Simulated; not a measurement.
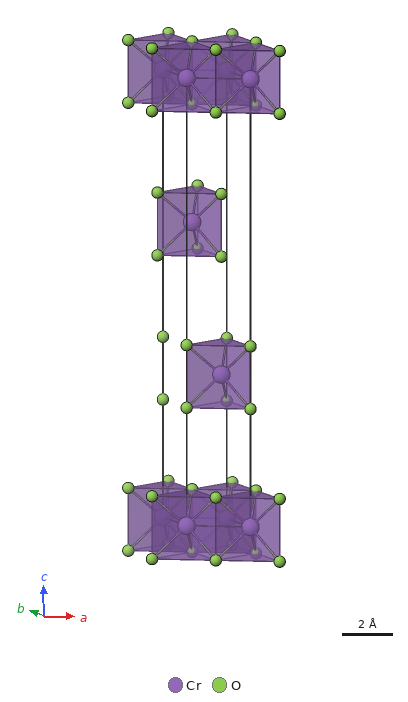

**Figure 1.** The starting structure (polyhedral view of the cell 3 times as large as that of the calculation, set on its symmetry axes, seen slightly off an axis; polyhedra are completed across the faces of the cell).

## Run report: CrO₂, geometry relaxation (part 1 of 2)

System: CrO₂ (R3m, 3 atoms in the cell).
Method: DFT PBE, scalar-relativistic, plane waves, PAW, no spin polarisation.

The structure was made by swapping elements on the sites of another compound; it need not be a known phase. It belongs to a series of runs on one base structure; here: Mo -> Cr, S -> O on all its sites, cell and atoms relaxed.

**Output**
```
basis.fft_grid_basis auto: the FFT boxes are laid along the combinations [[1, 0, -1], [0, 1, -1], [0, 0, 1]] of the cell's own vectors, 2.633, 2.633 and 6.334 Å long. The dense box has 18×18×45 points. Along the cell's own vectors, as sized, it would have 45×45×45, 6.25 times as many. Of the 6 symmetry operations that the crystal satisfies within crystal.symmetry.tolerance (time reversal apart; of a slab, those that keep its plane) the dense box along the cell's own vectors carries 6, and the one as laid loses 4 of those. basis.fft_grid_basis: typed keeps the cell's own vectors: state it where this run's energies or levels are differenced outside the engine with another run's, or held beside a run that keeps those vectors.
Engine: dft, x86_64-unknown-linux-gnu
Pseudopotentials: kind: paw
Pseudopotential: Cr, paw, valence charge 14, recommended cutoff 420 eV (normal), Cr.paw
Pseudopotential: O, paw, valence charge 6, recommended cutoff 420 eV (normal), O.paw
Functional definition: PBE
  parameter kappa = 0.804
  parameter beta = 0.06672455060314922
  exchange = pbe_x(kappa = kappa, mu = beta*pi^2/3)
  correlation = pbe_c(beta = beta)
Crystal: 3 atoms, lattice volume = 36.910 Å³
Basis set: ecut = 420 eV, 747 PW (Γ), FFT grids on a1−a3, a2−a3, a3, exchange–correlation on 36×36×90 points (8 copies of the dense FFT grid, shifted against one another)
Bands: 17, of which v1, the nominal top of the filled ones, is band 13 counted from 1 (12 counted from 0)
Symmetry: 6 space group operations
Space group: R3m (ITA 160), of the structure as read, at distance tolerance 3.3e-5 Å
k-points: 189 of 1728 (time reversal used)
Non-local potential: Cr, projectors of the file, l = 0: 3, l = 1: 2, l = 2: 3, l = 3: 1
Non-local potential: O, projectors of the file, l = 0: 2, l = 1: 2, l = 2: 1
PAW form: soft (Blöchl's): semilocal exchange-correlation on the pseudo side does not see the compensation charge
PAW one-centre angular grid: Cr, 590 points (default); XC on 64 Gauss nodes
PAW one-centre angular grid: O, 110 points (default); XC on 64 Gauss nodes
Initial density: superposition of atomic densities (neutral atoms: chi_scale 0, normalization atom), corrected by the library's trained network
Initial wavefunctions: pseudopotential atomic-orbital guess
Functional: x = pbe(κ = 0.804, μ = 0.2195149727645171), c = pbe(β = 0.06672455060314922)
SCF iter   1: F=—  HF=-4512.404944 eV  |F-HF|=—  |Δ(HF+E_count)|=         —  Δρ=2.64e-2  dr2=3.31e-1  ethr=1.77e-3  ⟨swp⟩=5.9  Hψ=15825  notcnv=0
preconditioner: auto → none  [insulator: Δε(μ)=1.104 eV  Ē_g=8.472 eV  σ=0.100 eV  W_gap=1.00  n_scr=4 (ndim 8)  ℏωp=25.9 eV  f_vac=0.255  D(μ)=0.00/eV (n_scr^D=0)  ε∞_Penn≈10.4]
SCF iter   2: F=—  HF=-4512.903615 eV  |F-HF|=—  |Δ(HF+E_count)|=   4.99e-1  Δρ=1.04e-1  dr2=5.12e0  ethr=1.27e-3  ⟨swp⟩=3.6  Hψ=8060  notcnv=0  recentre
SCF iter   3: F=—  HF=-4512.380022 eV  |F-HF|=—  |Δ(HF+E_count)|=   5.24e-1  Δρ=8.04e-3  dr2=1.33e-2  ethr=1.27e-3  ⟨swp⟩=3.4  Hψ=7793  notcnv=0
SCF iter   4: F=—  HF=-4512.382524 eV  |F-HF|=—  |Δ(HF+E_count)|=   2.50e-3  Δρ=5.29e-3  dr2=1.33e-2  ethr=5.12e-5  ⟨swp⟩=2.9  Hψ=7363  notcnv=0
SCF iter   5: F=—  HF=-4512.382568 eV  |F-HF|=—  |Δ(HF+E_count)|=   4.42e-5  Δρ=3.97e-3  dr2=1.03e-2  ethr=5.10e-5  ⟨swp⟩=1.7  Hψ=3670  notcnv=0
SCF iter   6: F=—  HF=-4512.381444 eV  |F-HF|=—  |Δ(HF+E_count)|=   1.12e-3  Δρ=9.81e-4  dr2=4.50e-4  ethr=3.96e-5  ⟨swp⟩=1.1  Hψ=3249  notcnv=0
SCF iter   7: F=—  HF=-4512.381404 eV  |F-HF|=—  |Δ(HF+E_count)|=   3.94e-5  Δρ=3.21e-4  dr2=4.18e-5  ethr=1.73e-6  ⟨swp⟩=2.0  Hψ=4547  notcnv=0
SCF iter   8: F=—  HF=-4512.381402 eV  |F-HF|=—  |Δ(HF+E_count)|=   2.11e-6  Δρ=1.67e-4  dr2=1.13e-5  ethr=1.61e-7  ⟨swp⟩=1.2  Hψ=3394  notcnv=0
SCF iter   9: F=-4512.381401 eV  HF=-4512.381401 eV  |F-HF|=5.70e-9  |Δ(HF+E_count)|=   7.21e-7  Δρ=1.26e-5  dr2=3.09e-8  ethr=3.85e-10  ⟨swp⟩=6.2  Hψ=17219  notcnv=0
SCF 1 converged in 9 iterations: F = -4512.381401 eV  dr2 = 3.09e-8
  greatest PAW one-centre occupation: 1.000 electrons in one spin orbital (limit 2), on the Cr atom at site 0 (counted from 0), in its partial waves of l = 0
relax step   1: F+E_penalty+E_count = -4512.38140132 eV  Δ(F+E_penalty+E_count) = +0.000e0 eV  max|allowed force component| = 3.440e0 eV/Å  Δτ_max = 0.0000 Å  P = -18.567 GPa  Ω = 36.910 Å³  (9 SCF iters, dr2 threshold 1.00e-7 eV, accepted)
Crystal: 3 atoms, lattice volume = 38.674 Å³
Basis set: ecut = 420 eV, 771 PW (Γ), FFT grids on a1−a3, a2−a3, a3, exchange–correlation on 36×36×90 points (8 copies of the dense FFT grid, shifted against one another)
Initial density: handed on by an earlier stage of this run
Initial wavefunctions: those handed on with the density
SCF iter   1: F=—  HF=-4512.962689 eV  |F-HF|=—  |Δ(HF+E_count)|=         —  Δρ=5.08e-2  dr2=1.20e0  ethr=3.10e-3  ⟨swp⟩=4.9  Hψ=14229  notcnv=0
preconditioner: auto → none  [insulator: Δε(μ)=0.205 eV  Ē_g=9.267 eV  σ=0.100 eV  W_gap=0.81  n_scr=4 (ndim 8)  ℏωp=25.3 eV  f_vac=0.299  D(μ)=0.05/eV (n_scr^D=0)  ε∞_Penn≈8.5]
SCF iter   2: F=—  HF=-4514.423016 eV  |F-HF|=—  |Δ(HF+E_count)|=    1.46e0  Δρ=2.14e-1  dr2=2.09e1  ethr=3.10e-3  ⟨swp⟩=4.0  Hψ=9693  notcnv=0  recentre
preconditioner: auto → LDOS  [metal: Δε(μ)=0.101 eV  Ē_g=8.123 eV  σ=0.100 eV  W_gap=0.46  n_scr=4 (ndim 8)  ℏωp=25.3 eV  f_vac=0.295  D(μ)=1.15/eV (n_scr^D=4)  β→1.0]
SCF iter   3: F=—  HF=-4512.847873 eV  |F-HF|=—  |Δ(HF+E_count)|=    1.58e0  Δρ=3.17e-2  dr2=4.55e-1  ethr=3.10e-3  ⟨swp⟩=3.9  Hψ=9029  notcnv=0
SCF iter   4: F=—  HF=-4512.789635 eV  |F-HF|=—  |Δ(HF+E_count)|=   5.82e-2  Δρ=3.78e-3  dr2=2.28e-3  ethr=1.75e-3  ⟨swp⟩=2.0  Hψ=5303  notcnv=0
SCF iter   5: F=—  HF=-4512.790894 eV  |F-HF|=—  |Δ(HF+E_count)|=   1.26e-3  Δρ=2.00e-3  dr2=1.53e-3  ethr=8.77e-6  ⟨swp⟩=2.9  Hψ=5877  notcnv=0
SCF iter   6: F=—  HF=-4512.790788 eV  |F-HF|=—  |Δ(HF+E_count)|=   1.06e-4  Δρ=1.09e-3  dr2=5.71e-4  ethr=5.88e-6  ⟨swp⟩=1.1  Hψ=3390  notcnv=0
SCF iter   7: F=—  HF=-4512.790723 eV  |F-HF|=—  |Δ(HF+E_count)|=   6.52e-5  Δρ=3.65e-4  dr2=4.51e-5  ethr=2.20e-6  ⟨swp⟩=1.2  Hψ=3353  notcnv=0
SCF iter   8: F=—  HF=-4512.790738 eV  |F-HF|=—  |Δ(HF+E_count)|=   1.51e-5  Δρ=6.18e-5  dr2=8.94e-7  ethr=1.73e-7  ⟨swp⟩=2.0  Hψ=4547  notcnv=0
SCF iter   9: F=-4512.790738 eV  HF=-4512.790738 eV  |F-HF|=9.25e-8  |Δ(HF+E_count)|=   3.64e-8  Δρ=1.97e-5  dr2=1.15e-7  ethr=1.15e-9  ⟨swp⟩=7.8  Hψ=16227  notcnv=0
SCF 2 converged in 9 iterations: F = -4512.790738 eV  dr2 = 1.15e-7
relax step   2: F+E_penalty+E_count = -4512.79073781 eV  Δ(F+E_penalty+E_count) = -4.093e-1 eV  max|allowed force component| = 3.527e-1 eV/Å  Δτ_max = 0.1342 Å  P = -10.514 GPa  Ω = 38.674 Å³  energy of the carried Pulay correction = -7.755e-3 eV  (9 SCF iters, dr2 threshold 3.00e-7 eV, accepted)
Crystal: 3 atoms, lattice volume = 36.272 Å³
Basis set: ecut = 420 eV, 729 PW (Γ), FFT grids on a1−a3, a2−a3, a3, exchange–correlation on 36×36×90 points (8 copies of the dense FFT grid, shifted against one another)
iter 1 solved again at ethr=1.10e-4 eV; its pass at ethr=3.10e-3 eV (dr2=2.86e-2 eV) is discarded
SCF iter   1: F=—  HF=-4512.911186 eV  |F-HF|=—  |Δ(HF+E_count)|=         —  Δρ=5.85e-3  dr2=3.05e-2  ethr=1.10e-4  ⟨swp⟩=2.0  Hψ=20519  notcnv=0
preconditioner: auto → none  [insulator: Δε(μ)=0.239 eV  Ē_g=9.369 eV  σ=0.100 eV  W_gap=0.88  n_scr=4 (ndim 8)  ℏωp=26.2 eV  f_vac=0.281  D(μ)=0.03/eV (n_scr^D=0)  ε∞_Penn≈8.8]
SCF iter   2: F=—  HF=-4512.905557 eV  |F-HF|=—  |Δ(HF+E_count)|=   5.63e-3  Δρ=1.02e-2  dr2=4.44e-2  ethr=1.10e-4  ⟨swp⟩=2.2  Hψ=5519  notcnv=0
SCF iter   3: F=—  HF=-4512.908061 eV  |F-HF|=—  |Δ(HF+E_count)|=   2.50e-3  Δρ=1.28e-2  dr2=6.90e-2  ethr=1.10e-4  ⟨swp⟩=2.8  Hψ=6787  notcnv=0
SCF iter   4: F=—  HF=-4512.900909 eV  |F-HF|=—  |Δ(HF+E_count)|=   7.15e-3  Δρ=2.12e-3  dr2=1.37e-3  ethr=1.10e-4  ⟨swp⟩=2.0  Hψ=5226  notcnv=0
SCF iter   5: F=—  HF=-4512.900925 eV  |F-HF|=—  |Δ(HF+E_count)|=   1.64e-5  Δρ=4.04e-4  dr2=5.99e-5  ethr=5.28e-6  ⟨swp⟩=2.2  Hψ=4137  notcnv=0
SCF iter   6: F=—  HF=-4512.900939 eV  |F-HF|=—  |Δ(HF+E_count)|=   1.37e-5  Δρ=1.28e-4  dr2=7.01e-6  ethr=2.30e-7  ⟨swp⟩=2.4  Hψ=5024  notcnv=0
SCF iter   7: F=—  HF=-4512.900940 eV  |F-HF|=—  |Δ(HF+E_count)|=   1.54e-6  Δρ=1.65e-4  dr2=1.61e-5  ethr=2.70e-8  ⟨swp⟩=2.0  Hψ=4741  notcnv=0
SCF iter   8: F=—  HF=-4512.900938 eV  |F-HF|=—  |Δ(HF+E_count)|=   2.19e-6  Δρ=3.30e-5  dr2=4.47e-7  ethr=2.70e-8  ⟨swp⟩=2.1  Hψ=4482  notcnv=0
SCF iter   9: F=-4512.900938 eV  HF=-4512.900938 eV  |F-HF|=1.59e-9  |Δ(HF+E_count)|=   5.69e-8  Δρ=3.63e-6  dr2=2.78e-9  ethr=1.15e-9  ⟨swp⟩=6.5  Hψ=14494  notcnv=0
SCF 3 converged in 9 iterations: F = -4512.900938 eV  dr2 = 2.78e-9
relax step   3: F+E_penalty+E_count = -4512.90093810 eV  Δ(F+E_penalty+E_count) = -1.102e-1 eV  max|allowed force component| = 9.506e-3 eV/Å  Δτ_max = 0.0139 Å  P = -0.908 GPa  Ω = 36.272 Å³  energy of the carried Pulay correction = +2.895e-3 eV  (9 SCF iters, dr2 threshold 3.00e-7 eV, accepted)
Crystal: 3 atoms, lattice volume = 36.092 Å³
iter 1 solved again at ethr=3.93e-6 eV; its pass at ethr=3.10e-3 eV (dr2=1.02e-3 eV) is discarded
SCF iter   1: F=—  HF=-4512.902993 eV  |F-HF|=—  |Δ(HF+E_count)|=         —  Δρ=9.49e-4  dr2=8.34e-4  ethr=3.93e-6  ⟨swp⟩=2.6  Hψ=19715  notcnv=0
preconditioner: auto → none  [insulator: Δε(μ)=0.315 eV  Ē_g=9.415 eV  σ=0.100 eV  W_gap=0.96  n_scr=4 (ndim 8)  ℏωp=26.2 eV  f_vac=0.286  D(μ)=0.01/eV (n_scr^D=0)  ε∞_Penn≈8.8]
SCF iter   2: F=—  HF=-4512.903434 eV  |F-HF|=—  |Δ(HF+E_count)|=   4.42e-4  Δρ=3.67e-3  dr2=5.65e-3  ethr=3.21e-6  ⟨swp⟩=3.5  Hψ=6817  notcnv=0  recentre
SCF iter   3: F=—  HF=-4512.902870 eV  |F-HF|=—  |Δ(HF+E_count)|=   5.64e-4  Δρ=6.63e-4  dr2=3.35e-4  ethr=3.21e-6  ⟨swp⟩=2.9  Hψ=6500  notcnv=0
SCF iter   4: F=—  HF=-4512.902814 eV  |F-HF|=—  |Δ(HF+E_count)|=   5.66e-5  Δρ=1.25e-4  dr2=1.87e-6  ethr=1.29e-6  ⟨swp⟩=2.0  Hψ=4329  notcnv=0
SCF iter   5: F=—  HF=-4512.902837 eV  |F-HF|=—  |Δ(HF+E_count)|=   2.33e-5  Δρ=2.57e-5  dr2=1.10e-7  ethr=1.15e-9  ⟨swp⟩=9.0  Hψ=18007  notcnv=0
SCF iter   6: F=-4512.902837 eV  HF=-4512.902837 eV  |F-HF|=1.27e-7  |Δ(HF+E_count)|=   8.54e-8  Δρ=1.76e-5  dr2=1.44e-7  ethr=4.22e-10  ⟨swp⟩=3.2  Hψ=12848  notcnv=0
SCF 4 converged in 6 iterations: F = -4512.902837 eV  dr2 = 1.44e-7
relax step   4: F+E_penalty+E_count = -4512.90283684 eV  Δ(F+E_penalty+E_count) = -1.899e-3 eV  max|allowed force component| = 1.127e-3 eV/Å  Δτ_max = 0.0001 Å  P = +0.137 GPa  Ω = 36.092 Å³  energy of the carried Pulay correction = +3.720e-3 eV  (6 SCF iters, dr2 threshold 3.00e-7 eV, accepted)
Initial wavefunctions: pseudopotential atomic-orbital guess (no wavefunctions were taken with the density)
iter 1 solved again at ethr=8.41e-8 eV; its pass at ethr=3.10e-3 eV (dr2=2.19e-5 eV) is discarded
SCF iter   1: F=—  HF=-4512.899617 eV  |F-HF|=—  |Δ(HF+E_count)|=         —  Δρ=1.98e-4  dr2=2.60e-6  ethr=8.41e-8  ⟨swp⟩=4.7  Hψ=28296  notcnv=0
preconditioner: auto → none  [insulator: Δε(μ)=0.321 eV  Ē_g=9.421 eV  σ=0.100 eV  W_gap=0.97  n_scr=4 (ndim 8)  ℏωp=26.2 eV  f_vac=0.287  D(μ)=0.01/eV (n_scr^D=0)  ε∞_Penn≈8.7]
SCF iter   2: F=—  HF=-4512.899634 eV  |F-HF|=—  |Δ(HF+E_count)|=   1.67e-5  Δρ=1.79e-4  dr2=1.13e-5  ethr=1.00e-8  ⟨swp⟩=2.1  Hψ=5139  notcnv=0
SCF iter   3: F=—  HF=-4512.899634 eV  |F-HF|=—  |Δ(HF+E_count)|=   2.32e-7  Δρ=1.77e-4  dr2=1.11e-5  ethr=1.00e-8  ⟨swp⟩=3.3  Hψ=6872  notcnv=0
SCF iter   4: F=—  HF=-4512.899634 eV  |F-HF|=—  |Δ(HF+E_count)|=   8.49e-7  Δρ=6.03e-5  dr2=1.19e-6  ethr=1.00e-8  ⟨swp⟩=2.2  Hψ=3628  notcnv=0
SCF iter   5: F=—  HF=-4512.899633 eV  |F-HF|=—  |Δ(HF+E_count)|=   2.81e-8  Δρ=2.10e-5  dr2=1.68e-7  ethr=4.57e-9  ⟨swp⟩=1.9  Hψ=4392  notcnv=0
SCF iter   6: F=—  HF=-4512.899633 eV  |F-HF|=—  |Δ(HF+E_count)|=   6.74e-9  Δρ=3.78e-6  dr2=3.14e-9  ethr=6.47e-10  ⟨swp⟩=1.5  Hψ=3642  notcnv=0
SCF iter   7: F=-4512.899633 eV  HF=-4512.899633 eV  |F-HF|=3.07e-10  |Δ(HF+E_count)|=  8.43e-10  Δρ=9.95e-7  dr2=4.14e-10  ethr=1.15e-11  ⟨swp⟩=6.3  Hψ=13174  notcnv=0
SCF 5 converged in 7 iterations: F = -4512.899633 eV  dr2 = 4.14e-10
relax step   5: F+E_penalty+E_count = -4512.89963347 eV  Δ(F+E_penalty+E_count) = +3.203e-3 eV  max|allowed force component| = 1.468e-3 eV/Å  Δτ_max = 0.0000 Å  P = -0.040 GPa  Ω = 36.092 Å³  stress off target by 7.47e-2 GPa  SCF on the basis re-selected at this cell (its energy is not comparable with the rows above)  (7 SCF iters)
```

Cost: the PBE cell relaxation behind this (3 atoms in its input) needed 44 s of wall time on one thread of Intel Xeon 6975P-C (Granite Rapids), with a peak memory of 0.5 GiB. Command: `dft run input.yaml --threads 1 --pin off --max-ram 2560MiB --backend cpu --events-out ev --progress --plain --runs-dir out`. The host was shared, and the program was a development build.
